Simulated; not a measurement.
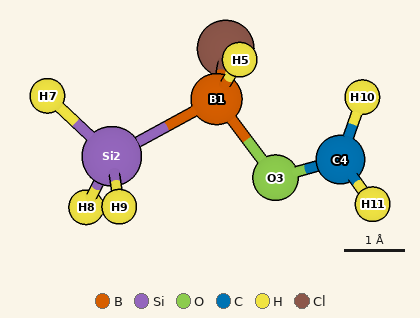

**Figure 1.** The input geometry (ball-and-stick view, seen at a tilt; atoms are numbered from 1 in the order of the input). Bond lengths as drawn: B–Cl 1.80 Å, B–H 1.21 Å, B–O 1.64 Å, B–Si 2.04 Å, C–H 1.11 to 1.13 Å, C–O 1.26 Å and H–Si 1.49 to 1.51 Å.

# Geometry relaxation of CH$_{6}$BClOSi

- system: CH$_{6}$BClOSi
- method: RKS PBE0-D4/def2-TZVP

The geometry is a transition state displaced along its imaginary mode. The reaction was set up to form Si2–H5 and B1–C4 and to break B1–Si2 and C4–H5 (atoms counted from 1 in the order of the input); sticks are drawn by distance alone. Figures and captions count atoms from 1; the log counts them from 0 in places.

Input:
```yaml
crystal:
  periodic: [false, false, false]
  atoms:
    - {symbol: B, position_ang: [-0.062181, 0.686290, 0.192638]}
    - {symbol: Si, position_ang: [1.734427, -0.241088, 0.430819]}
    - {symbol: O, position_ang: [-1.017471, -0.648187, 0.187218]}
    - {symbol: C, position_ang: [-1.909001, -0.501324, -0.693939]}
    - {symbol: H, position_ang: [-0.185333, 1.155042, -0.911278]}
    - {symbol: Cl, position_ang: [-0.632271, 1.783030, 1.507034]}
    - {symbol: H, position_ang: [2.838575, 0.759881, 0.292765]}
    - {symbol: H, position_ang: [1.842444, -0.861738, 1.779576]}
    - {symbol: H, position_ang: [1.945710, -1.290127, -0.627725]}
    - {symbol: H, position_ang: [-2.301863, 0.532002, -0.835329]}
    - {symbol: H, position_ang: [-2.253136, -1.373780, -1.321878]}
basis:
  gaussian: {orbitals: def2-TZVP}
hamiltonian: {xc: pbe0, dispersion: d4}
relax: {f_tol: 0.005, max_steps: 200}
```

Machine: 8 threads of Intel Xeon, 31 GiB of memory available, shared host.

Launched with:
```bash
dft run in.yaml --threads 8 --pin off --events-out ev --progress --plain --max-ram 19148MiB
```

The program's output:
```
Functional definition: PBE0
  name "PBE0"
  cite "Adamo & Barone, J. Chem. Phys. 110, 6158 (1999) doi:10.1063/1.478522"
  cite "Perdew, Burke & Ernzerhof, Phys. Rev. Lett. 77, 3865 (1996) doi:10.1103/PhysRevLett.77.3865"
  parent pbe
  parameter a = 0.25
  parameter kappa = 0.804
  parameter beta = 0.06672455060314922
  exchange = (1 - a)*pbe_x(kappa = kappa, mu = beta*pi^2/3) + a*exact_x
  correlation = pbe_c(beta = beta)
1300 factors; their error is unknown
mean field evaluation 1: about -24244.8993 eV, gradient 3.6e1 eV
mean field evaluation 2: about -24240.0460 eV, gradient 6.3e1 eV
mean field evaluation 4: about -24247.7945 eV, gradient 3.0e0 eV
mean field evaluation 8: about -24247.8129 eV, gradient 8.3e-2 eV
mean field evaluation 16: about -24247.8811 eV, gradient 6.5e-5 eV
mean field -24247.88107442 eV, -891.0931936808 hartree, gradient 1.5e-5 eV, S^2 0.000000; 0 other end points of the search recorded, 0 dependent functions left out
the calculation of the forces begins
reference -24247.88110885 eV, -891.0931949462 hartree; 28, 28 occupied and 175, 175 virtual orbitals, 1300 factors
relax step   1: F+E_penalty+E_count = -24248.09917126 eV  Δ(F+E_penalty+E_count) = +0.000e0 eV  max|allowed force component| = 1.691e0 eV/Å  Δτ_max = 0.0000 Å  (29 SCF iters, accepted)
these checks for a lower state are left out or cut short: starts, cluster_reference, orbital_swaps, neighbouring_geometries, increment
1300 factors; their error is unknown
mean field -24248.00579821 eV, -891.0977771956 hartree, gradient 8.3e-6 eV, S^2 0.000000; 0 other end points of the search recorded, 0 dependent functions left out
[... from here on the field's lines of each further geometry are left out, up to the last ...]
relax step   2: F+E_penalty+E_count = -24248.22340474 eV  Δ(F+E_penalty+E_count) = -1.242e-1 eV  max|allowed force component| = 1.074e0 eV/Å  Δτ_max = 0.1949 Å  (36 SCF iters, accepted)
relax step   3: F+E_penalty+E_count = -24248.27464201 eV  Δ(F+E_penalty+E_count) = -5.124e-2 eV  max|allowed force component| = 1.050e0 eV/Å  Δτ_max = 0.1954 Å  (35 SCF iters, accepted)
relax step   4: F+E_penalty+E_count = -24248.36301056 eV  Δ(F+E_penalty+E_count) = -8.837e-2 eV  max|allowed force component| = 7.555e-1 eV/Å  Δτ_max = 0.0752 Å  (33 SCF iters, accepted)
relax step   5: F+E_penalty+E_count = -24248.42834780 eV  Δ(F+E_penalty+E_count) = -6.534e-2 eV  max|allowed force component| = 2.540e-1 eV/Å  Δτ_max = 0.1995 Å  (39 SCF iters, accepted)
relax step   6: F+E_penalty+E_count = -24248.42696001 eV  Δ(F+E_penalty+E_count) = +1.388e-3 eV  max|allowed force component| = 3.547e-1 eV/Å  Δτ_max = 0.0928 Å  (32 SCF iters, rejected (line search))
relax step   7: F+E_penalty+E_count = -24248.44660782 eV  Δ(F+E_penalty+E_count) = -1.826e-2 eV  max|allowed force component| = 1.117e-1 eV/Å  Δτ_max = 0.0447 Å  (33 SCF iters, accepted)
relax step   8: F+E_penalty+E_count = -24248.45506194 eV  Δ(F+E_penalty+E_count) = -8.454e-3 eV  max|allowed force component| = 1.479e-1 eV/Å  Δτ_max = 0.1000 Å  (32 SCF iters, accepted)
relax step   9: F+E_penalty+E_count = -24248.46920390 eV  Δ(F+E_penalty+E_count) = -1.414e-2 eV  max|allowed force component| = 3.810e-1 eV/Å  Δτ_max = 0.1500 Å  (38 SCF iters, accepted)
relax step  10: F+E_penalty+E_count = -24248.46897778 eV  Δ(F+E_penalty+E_count) = +2.261e-4 eV  max|allowed force component| = 5.784e-1 eV/Å  Δτ_max = 0.1407 Å  (32 SCF iters, rejected (line search))
relax step  11: F+E_penalty+E_count = -24248.47636140 eV  Δ(F+E_penalty+E_count) = -7.158e-3 eV  max|allowed force component| = 1.614e-1 eV/Å  Δτ_max = 0.0703 Å  (32 SCF iters, accepted)
relax step  12: F+E_penalty+E_count = -24248.47872781 eV  Δ(F+E_penalty+E_count) = -2.366e-3 eV  max|allowed force component| = 3.288e-1 eV/Å  Δτ_max = 0.0997 Å  (33 SCF iters, accepted)
relax step  13: F+E_penalty+E_count = -24248.47312158 eV  Δ(F+E_penalty+E_count) = +5.606e-3 eV  max|allowed force component| = 4.994e-1 eV/Å  Δτ_max = 0.1302 Å  (32 SCF iters, rejected (line search))
relax step  14: F+E_penalty+E_count = -24248.48253374 eV  Δ(F+E_penalty+E_count) = -3.806e-3 eV  max|allowed force component| = 1.636e-1 eV/Å  Δτ_max = 0.0651 Å  (33 SCF iters, accepted)
relax step  15: F+E_penalty+E_count = -24248.48341693 eV  Δ(F+E_penalty+E_count) = -8.832e-4 eV  max|allowed force component| = 1.342e-1 eV/Å  Δτ_max = 0.0750 Å  (32 SCF iters, accepted)
relax step  16: F+E_penalty+E_count = -24248.48467435 eV  Δ(F+E_penalty+E_count) = -1.257e-3 eV  max|allowed force component| = 4.894e-2 eV/Å  Δτ_max = 0.0191 Å  (34 SCF iters, accepted)
relax step  17: F+E_penalty+E_count = -24248.48468620 eV  Δ(F+E_penalty+E_count) = -1.185e-5 eV  max|allowed force component| = 2.728e-2 eV/Å  Δτ_max = 0.0149 Å  (34 SCF iters, accepted)
relax step  18: F+E_penalty+E_count = -24248.48483146 eV  Δ(F+E_penalty+E_count) = -1.453e-4 eV  max|allowed force component| = 2.257e-2 eV/Å  Δτ_max = 0.0059 Å  (34 SCF iters, accepted)
relax step  19: F+E_penalty+E_count = -24248.48485798 eV  Δ(F+E_penalty+E_count) = -2.651e-5 eV  max|allowed force component| = 2.148e-2 eV/Å  Δτ_max = 0.0059 Å  (34 SCF iters, accepted)
relax step  20: F+E_penalty+E_count = -24248.48485556 eV  Δ(F+E_penalty+E_count) = +2.418e-6 eV  max|allowed force component| = 1.289e-2 eV/Å  Δτ_max = 0.0026 Å  (35 SCF iters, rejected (line search))
relax step  21: F+E_penalty+E_count = -24248.48486969 eV  Δ(F+E_penalty+E_count) = -1.171e-5 eV  max|allowed force component| = 1.290e-2 eV/Å  Δτ_max = 0.0012 Å  (35 SCF iters, accepted)
the calculation of the forces begins
reference -24248.26932524 eV, -891.1074616353 hartree; 28, 28 occupied and 175, 175 virtual orbitals, 1300 factors
relax step  22: F+E_penalty+E_count = -24248.48488017 eV  Δ(F+E_penalty+E_count) = -1.048e-5 eV  max|allowed force component| = 3.767e-3 eV/Å  Δτ_max = 0.0046 Å  (35 SCF iters, accepted)
```

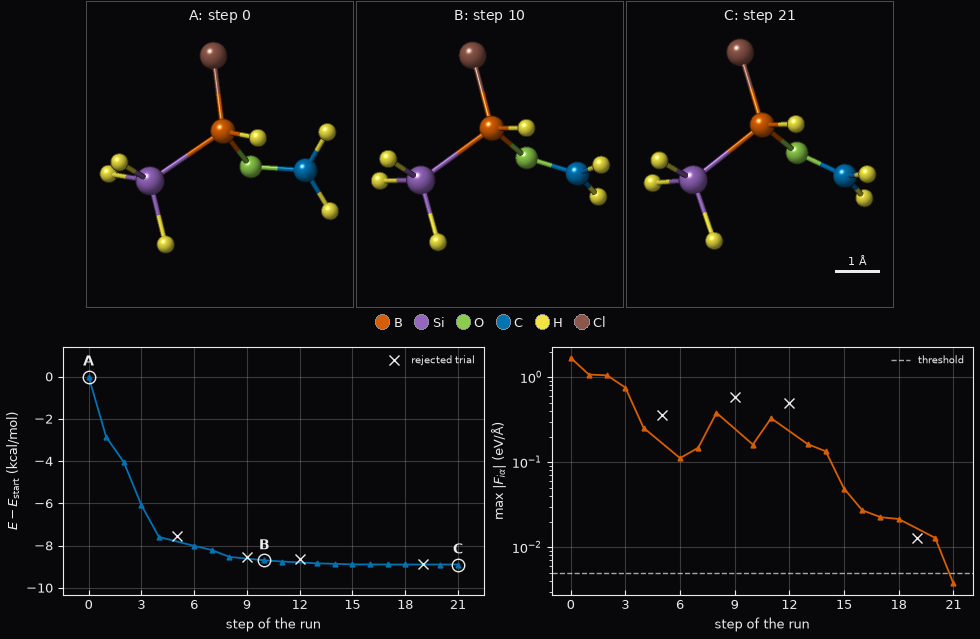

**Figure 2.** Frames of the relaxation (ball-and-stick view, seen at a tilt) above the curves, on which the letters mark them (the first geometry is step 0 here and step 1 in the log).

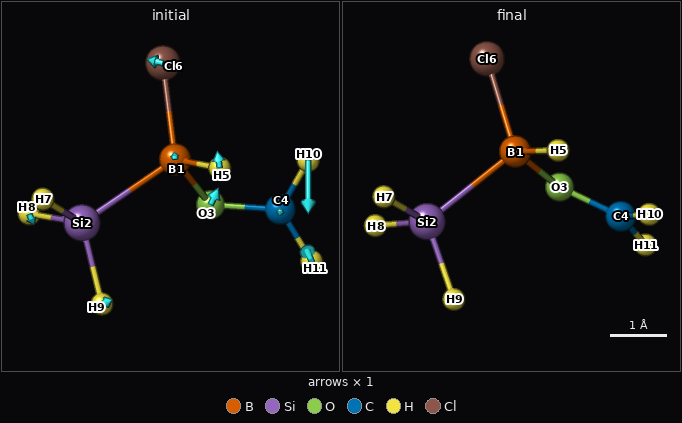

**Figure 3.** Before (left) and after (right) the relaxation, at one scale (ball-and-stick view, seen at a tilt). The teal arrows give the displacements, at true length. The energy falls by 8.89 kcal/mol in 21 geometry steps. Largest force component: 1.7 eV/Å at the start, 0.0038 eV/Å at the end. The line search rejected the trial steps at points 5, 9, 12, 19 (counted from 0) and went back. The atom that moves furthest after the best rigid fit is H10 (1.10 Å). By element the largest moves are H 1.10 Å, O 0.35 Å, Cl 0.33 Å, B 0.14 Å, C 0.13 Å, Si 0.08 Å. Among the contacts that change: B1–O3 1.641 → 1.578 Å, O3–C4 1.262 → 1.222 Å, C4–H11 1.129 → 1.092 Å, C4–H10 1.114 → 1.094 Å. Among the angles that change: B1–O3–C4 108.6° → 122.6°, Si2–B1–O3 98.3° → 104.7°, Si2–B1–Cl6 118.1° → 113.1°. (Atoms are counted from 1 in the order of the input.)

```
1300 factors; their error is unknown
mean field -24248.26929065 eV, -891.1074603640 hartree, gradient 7.9e-5 eV, S^2 0.000000; 1 other end points of the search recorded, 0 dependent functions left out
the calculation of the forces begins
reference -24248.26932524 eV, -891.1074616353 hartree; 28, 28 occupied and 175, 175 virtual orbitals, 1300 factors
Total energy: -24248.48491476 eV, -891.1153844040 hartree
Atom 0 at    -0.102362     0.781928     0.298963 Å, force    -0.001373    -0.000834     0.002988 eV/Å
Atom 1 at     1.670425    -0.215111     0.398043 Å, force     0.000371    -0.000023    -0.000894 eV/Å
Atom 2 at    -1.196199    -0.352758     0.229446 Å, force     0.003767     0.001262     0.003443 eV/Å
Atom 3 at    -1.846383    -0.579063    -0.779936 Å, force    -0.001341    -0.001284    -0.001727 eV/Å
Atom 4 at    -0.230302     1.423811    -0.717530 Å, force    -0.000138     0.000462    -0.001264 eV/Å
Atom 5 at    -0.471097     1.736794     1.807328 Å, force     0.000400    -0.000054    -0.000861 eV/Å
Atom 6 at     2.794774     0.760611     0.361302 Å, force    -0.000160    -0.000140     0.000174 eV/Å
Atom 7 at     1.814631    -1.050987     1.623646 Å, force    -0.000341     0.000321    -0.000475 eV/Å
Atom 8 at     1.827813    -1.128869    -0.778905 Å, force    -0.000283     0.000113     0.000492 eV/Å
Atom 9 at    -1.751370     0.069260    -1.656351 Å, force     0.000561     0.000955    -0.001181 eV/Å
Atom 10 at    -2.510032    -1.445616    -0.786105 Å, force    -0.001464    -0.000777    -0.000695 eV/Å
Dipole moment:    -0.814766    -0.597146    -0.790327 e Å
```

Trajectory as extended XYZ (Å, eV, eV/Å), 10 of the 22 frames kept, from step=1 to step=22:
```
11
Properties=species:S:1:pos:R:3:forces:R:3 step=1 energy=-24248.09917
B    -0.0622    0.6863    0.1926   -0.0189  -0.1668   0.1373
Si    1.7344   -0.2411    0.4308    0.1667   0.1696  -0.1441
O    -1.0175   -0.6482    0.1872   -1.5108  -0.1332  -1.6910
C    -1.9090   -0.5013   -0.6939    1.1391   0.0722   0.9200
H    -0.1853    1.1550   -0.9113   -0.0037   0.1229  -0.0726
Cl   -0.6323    1.7830    1.5070    0.0159   0.0121   0.0905
H     2.8386    0.7599    0.2928   -0.0702  -0.0808   0.0037
H     1.8424   -0.8617    1.7796    0.0114  -0.0925  -0.0216
H     1.9457   -1.2901   -0.6277   -0.0355   0.1132   0.1913
H    -2.3019    0.5320   -0.8353    0.1186  -0.7644  -0.2871
H    -2.2531   -1.3738   -1.3219    0.1874   0.7477   0.8736
11
Properties=species:S:1:pos:R:3:forces:R:3 step=3 energy=-24248.27464
B    -0.0682    0.6749    0.2079    0.4846  -0.1729   0.0740
Si    1.7559   -0.2010    0.4313   -0.0716  -0.0018   0.0675
O    -1.0418   -0.6479    0.1255   -0.4702   0.6400  -0.2966
C    -1.9386   -0.4967   -0.6981   -0.0178  -0.4333  -0.9955
H    -0.1997    1.2192   -0.8675   -0.0948  -0.0304   0.1160
Cl   -0.6333    1.6885    1.5962   -0.0822  -0.0371   0.0674
H     2.8590    0.7900    0.2999    0.0066   0.0158   0.0111
H     1.8748   -0.8857    1.7513    0.0435   0.0264   0.0035
H     1.9623   -1.2494   -0.6108    0.0421  -0.0108  -0.0608
H    -2.1163    0.5302   -1.1325   -0.0852  -1.0461   0.3986
H    -2.4544   -1.4221   -1.1031    0.2451   1.0503   0.6148
11
Properties=species:S:1:pos:R:3:forces:R:3 step=6 energy=-24248.42696 accepted=F
B    -0.0119    0.6549    0.1958    0.0178  -0.0547  -0.1552
Si    1.8041   -0.2031    0.4545    0.0439  -0.0862   0.0249
O    -1.0954   -0.5503    0.0134    0.2103   0.1059   0.3547
C    -2.0174   -0.4959   -0.7719   -0.2852  -0.1625  -0.3061
H    -0.1018    1.2876   -0.8263   -0.1296   0.0637  -0.0279
Cl   -0.6058    1.5621    1.6613   -0.0436   0.0061   0.0261
H     2.8625    0.8482    0.3856   -0.0466  -0.0287   0.0041
H     1.9469   -0.9135    1.7599   -0.0090   0.0223  -0.0210
H     2.1094   -1.2054   -0.6142    0.0118   0.0173  -0.0160
H    -2.1981    0.3708   -1.4173    0.2047   0.1194   0.0846
H    -2.6925   -1.3553   -0.8411    0.0257  -0.0025   0.0318
11
Properties=species:S:1:pos:R:3:forces:R:3 step=8 energy=-24248.45506
B    -0.0322    0.6691    0.2073   -0.0574  -0.0825  -0.0195
Si    1.7839   -0.2056    0.4375    0.0127   0.0043  -0.0063
O    -1.1062   -0.5441    0.0860    0.0106   0.1479   0.0660
C    -1.9754   -0.5088   -0.7655   -0.0018  -0.0172  -0.1034
H    -0.1778    1.2945   -0.8179   -0.0163  -0.0136   0.0330
Cl   -0.6076    1.5857    1.6792    0.0403   0.0117   0.0051
H     2.8512    0.8331    0.3728   -0.0103  -0.0025   0.0088
H     1.9193   -0.9283    1.7346   -0.0005  -0.0007  -0.0047
H     2.0707   -1.1945   -0.6478   -0.0002   0.0002  -0.0098
H    -2.0489    0.3425   -1.4518    0.0177  -0.0111   0.0285
H    -2.6771   -1.3434   -0.8346    0.0051  -0.0365   0.0024
11
Properties=species:S:1:pos:R:3:forces:R:3 step=10 energy=-24248.46898 accepted=F
B    -0.0762    0.7201    0.2525   -0.0535   0.0534   0.1351
Si    1.7187   -0.2160    0.4115    0.0443  -0.0412   0.0074
O    -1.1691   -0.4258    0.2070   -0.4032   0.1640  -0.5784
C    -1.9173   -0.5381   -0.7619    0.4248  -0.1022   0.0343
H    -0.2176    1.3455   -0.7728    0.0024  -0.0049   0.0109
Cl   -0.4932    1.6937    1.7465    0.0378  -0.0212  -0.0555
H     2.7983    0.8129    0.4097   -0.0158  -0.0346  -0.0016
H     1.8460   -1.0305    1.6570    0.0022   0.0268  -0.0481
H     1.9674   -1.1342   -0.7473    0.0011   0.0205   0.0307
H    -1.8697    0.1749   -1.6078   -0.0226  -0.1727   0.4268
H    -2.5874   -1.4026   -0.7945   -0.0175   0.1122   0.0382
11
Properties=species:S:1:pos:R:3:forces:R:3 step=13 energy=-24248.47312 accepted=F
B    -0.1091    0.7762    0.3106    0.0077  -0.0143  -0.1422
Si    1.6702   -0.2194    0.3971   -0.0037   0.0135  -0.0123
O    -1.2027   -0.3542    0.2379   -0.3223  -0.0142  -0.3273
C    -1.8627   -0.5595   -0.7770    0.4994  -0.1212  -0.0524
H    -0.2488    1.4114   -0.7105    0.0569   0.0266   0.0276
Cl   -0.4631    1.7348    1.8135   -0.0092   0.0291   0.0647
H     2.7905    0.7604    0.3367   -0.0120   0.0067   0.0018
H     1.8304   -1.0311    1.6358   -0.0016  -0.0163   0.0085
H     1.8330   -1.1510   -0.7668   -0.0294   0.0193   0.0195
H    -1.7478    0.0867   -1.6649   -0.1017  -0.0655   0.3405
H    -2.4901   -1.4542   -0.8127   -0.0841   0.1364   0.0716
11
Properties=species:S:1:pos:R:3:forces:R:3 step=15 energy=-24248.48342
B    -0.1010    0.7791    0.2881    0.0006  -0.0743   0.1342
Si    1.6727   -0.2171    0.3946    0.0226   0.0238   0.0149
O    -1.1967   -0.3607    0.2352    0.0231   0.0510  -0.1285
C    -1.8501   -0.5749   -0.7751   -0.0271  -0.0122  -0.0039
H    -0.2376    1.4198   -0.7253   -0.0130   0.0084  -0.0331
Cl   -0.4720    1.7261    1.8019    0.0207   0.0314  -0.0066
H     2.7915    0.7651    0.3652    0.0075   0.0030  -0.0015
H     1.8131   -1.0453    1.6260   -0.0089  -0.0006  -0.0022
H     1.8534   -1.1356   -0.7745   -0.0180   0.0001  -0.0091
H    -1.7546    0.0805   -1.6472    0.0014  -0.0108   0.0277
H    -2.5187   -1.4370   -0.7888   -0.0089  -0.0199   0.0081
11
Properties=species:S:1:pos:R:3:forces:R:3 step=17 energy=-24248.48469
B    -0.0997    0.7782    0.2972    0.0054  -0.0035  -0.0048
Si    1.6753   -0.2143    0.3983    0.0000   0.0038   0.0155
O    -1.1901   -0.3615    0.2262   -0.0273   0.0184  -0.0014
C    -1.8505   -0.5772   -0.7789    0.0127   0.0079  -0.0054
H    -0.2283    1.4185   -0.7203   -0.0054  -0.0003   0.0001
Cl   -0.4804    1.7344    1.8027    0.0090  -0.0153  -0.0122
H     2.7987    0.7627    0.3628   -0.0007  -0.0010   0.0003
H     1.8168   -1.0483    1.6255    0.0052  -0.0005  -0.0002
H     1.8373   -1.1301   -0.7761   -0.0019   0.0010  -0.0036
H    -1.7599    0.0775   -1.6515   -0.0047  -0.0034   0.0114
H    -2.5193   -1.4399   -0.7859    0.0077  -0.0070   0.0004
11
Properties=species:S:1:pos:R:3:forces:R:3 step=20 energy=-24248.48486 accepted=F
B    -0.1022    0.7810    0.2982    0.0065  -0.0064   0.0060
Si    1.6714   -0.2149    0.3981   -0.0027  -0.0016  -0.0007
O    -1.1957   -0.3541    0.2284    0.0106   0.0092  -0.0026
C    -1.8470   -0.5789   -0.7806   -0.0129   0.0093   0.0012
H    -0.2300    1.4234   -0.7178   -0.0028   0.0013  -0.0047
Cl   -0.4713    1.7349    1.8070   -0.0011   0.0019   0.0014
H     2.7952    0.7616    0.3615   -0.0007  -0.0008  -0.0001
H     1.8151   -1.0497    1.6246    0.0002   0.0011  -0.0013
H     1.8303   -1.1299   -0.7778   -0.0001   0.0020   0.0012
H    -1.7542    0.0709   -1.6565    0.0053  -0.0078   0.0086
H    -2.5119   -1.4443   -0.7852   -0.0023  -0.0083  -0.0090
11
Properties=species:S:1:pos:R:3:forces:R:3 step=22 energy=-24248.48488
B    -0.1024    0.7819    0.2990   -0.0014  -0.0008   0.0030
Si    1.6704   -0.2151    0.3980    0.0004   0.0000  -0.0009
O    -1.1962   -0.3528    0.2294    0.0038   0.0013   0.0034
C    -1.8464   -0.5791   -0.7799   -0.0013  -0.0013  -0.0017
H    -0.2303    1.4238   -0.7175   -0.0001   0.0005  -0.0013
Cl   -0.4711    1.7368    1.8073    0.0004  -0.0001  -0.0009
H     2.7948    0.7606    0.3613   -0.0002  -0.0001   0.0002
H     1.8146   -1.0510    1.6236   -0.0003   0.0003  -0.0005
H     1.8278   -1.1289   -0.7789   -0.0003   0.0001   0.0005
H    -1.7514    0.0693   -1.6564    0.0006   0.0010  -0.0012
H    -2.5100   -1.4456   -0.7861   -0.0015  -0.0008  -0.0007
```

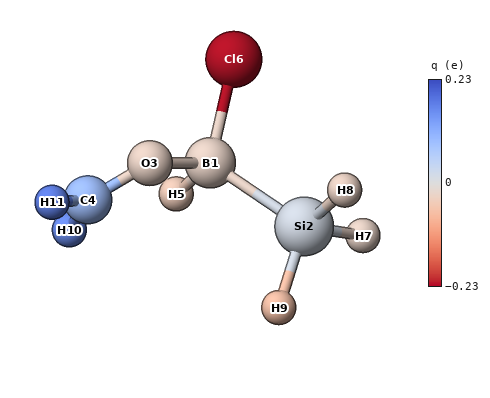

**Figure 4.** Mulliken charges, as the colour of each atom (ball-and-stick view, seen at a tilt; atoms are numbered from 1 in the order of the input; Mulliken charges depend strongly on the basis). By element: B −0.02, Si +0.02, O −0.03, C +0.09, H −0.06 to +0.17 and Cl −0.22 e.

Summary:

```json
{"quantity": "outcome", "value": "converged"}
{"quantity": "total energy", "value": "−24248.4849 eV"}
{"quantity": "mean-field energy", "value": "−24248.2693 eV"}
{"quantity": "dispersion energy", "value": "−0.2156 eV"}
{"quantity": "SCF solution under orbital rotations", "value": "stable"}
{"quantity": "largest force (length of the vector) at the end", "value": "0.005 eV/Å"}
{"quantity": "dipole moment", "value": "6.16 D"}
{"quantity": "wall time", "value": "39 s (CPU time 4.1 min)"}
{"quantity": "peak memory", "value": "0.59 GiB"}
```
